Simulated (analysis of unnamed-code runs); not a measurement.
# Aligning the potential for Ge_Al in AlN, charge +1

Ge on an Al site in AlN (P6₃mc), in a supercell of 72 atoms by PBEsol in SIESTA. The plot shows how the electrostatic potential at each atom differs from that in the perfect host once the defect carries the charge +1, beside the potential of a point charge in the host's dielectric, repeated with the cell.

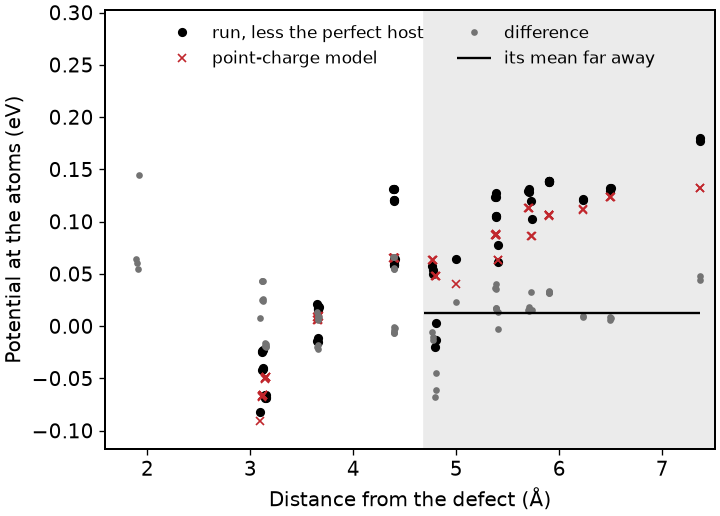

Near the defect the model needn't fit, since the charge is spread out and the atoms there have moved; far away the two should differ by a constant alone. The shaded range begins at 4.7 Å, the radius of the largest sphere that fits into the cell around the defect. Over the 33 atoms there the difference averages 0.013 eV, with a spread of 0.027 eV. The correction to the formation energy is the model's energy plus the charge times that shift: 0.266 + (+1) × (0.013) = 0.279 eV. The marks of four atoms near the defect lie partly outside the plot.

Unless a measurement is named, the values are calculated.

Wall times in the study that this comes from, which may hold more runs than are used here, all on 1 thread of Intel Xeon 6975P-C (Granite Rapids), shared host:

| program | run | level | formula | atoms | charge | k-mesh | cutoff | basis | runs | wall time |
| --- | --- | --- | --- | --- | --- | --- | --- | --- | --- | --- |
| Quantum ESPRESSO's pw.x | SCF | PBEsol | AlN | 4 | 0 | 12×12×6 | 1142.9 eV | – | 1 | 68 s |
| Quantum ESPRESSO's pw.x and pp.x | SCF and post-processing | PBEsol | AlN | 72 | 0 | – | 1142.9 eV | – | 1 | 6.6 min |
| Quantum ESPRESSO's pw.x and pp.x | SCF and post-processing | PBEsol | Al35GeN36 | 72 | +1 | – | 1142.9 eV | – | 1 | 6.8 min |
| Quantum ESPRESSO's pw.x and pp.x | SCF and post-processing | PBEsol, spin-polarised | Al35GeN36 | 72 | 0 | – | 1142.9 eV | – | 1 | 13 min |
